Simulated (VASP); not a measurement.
# Neighbours in NiSe, shell by shell

Sederholmite (NiSe) (space group P6₃/mmc, No. 194), with a = 3.612 Å and c = 5.068 Å. This is the relaxed structure, by PBEsol with D3(BJ) dispersion in VASP.

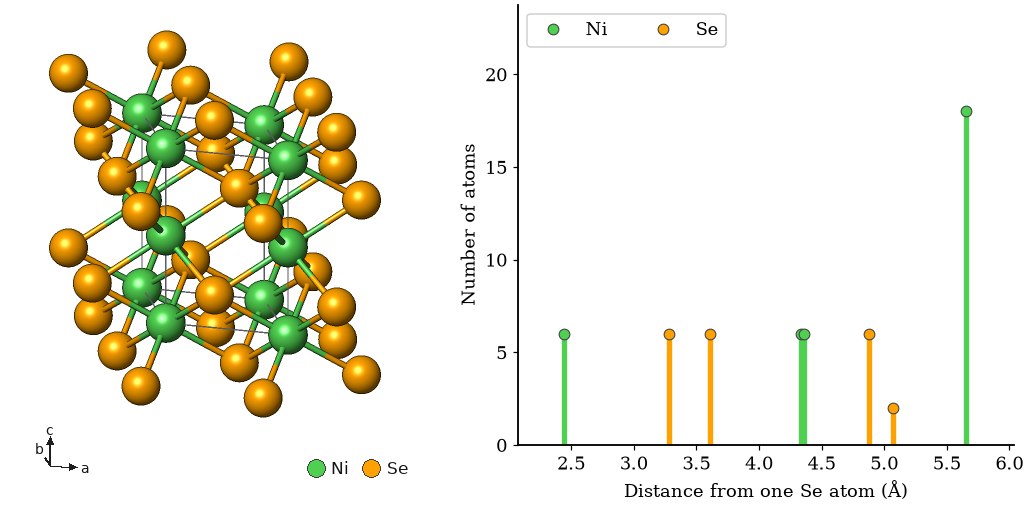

Counting outward from one Se, the atoms come in shells: 6 Ni at 2.44 Å, 6 Se at 3.28 Å, 6 Se at 3.61 Å and 6 Ni at 4.34 Å. A pair distribution function has its peaks at these distances, each broadened by the atoms' motion. The nearest other Se atoms lie 3.28 Å away, 1.34 times as far as the first shell.

| distance (Å) | element | atoms |
| --- | --- | --- |
| 2.440 | Ni | 6 |
| 3.281 | Se | 6 |
| 3.612 | Se | 6 |
| 4.335 | Ni | 6 |
| 4.358 | Ni | 6 |
| 4.880 | Se | 6 |
| 5.068 | Se | 2 |
| 5.654 | Ni | 18 |

Cost of the run (VASP, cell relaxation, PBEsol+D3(BJ), spin-polarised, NiSe, 4 atoms, k-mesh 12×12×6, cutoff 450 eV): 45 s of wall time on 8 MPI ranks of AMD EPYC 9R14 (Zen 4), shared host.
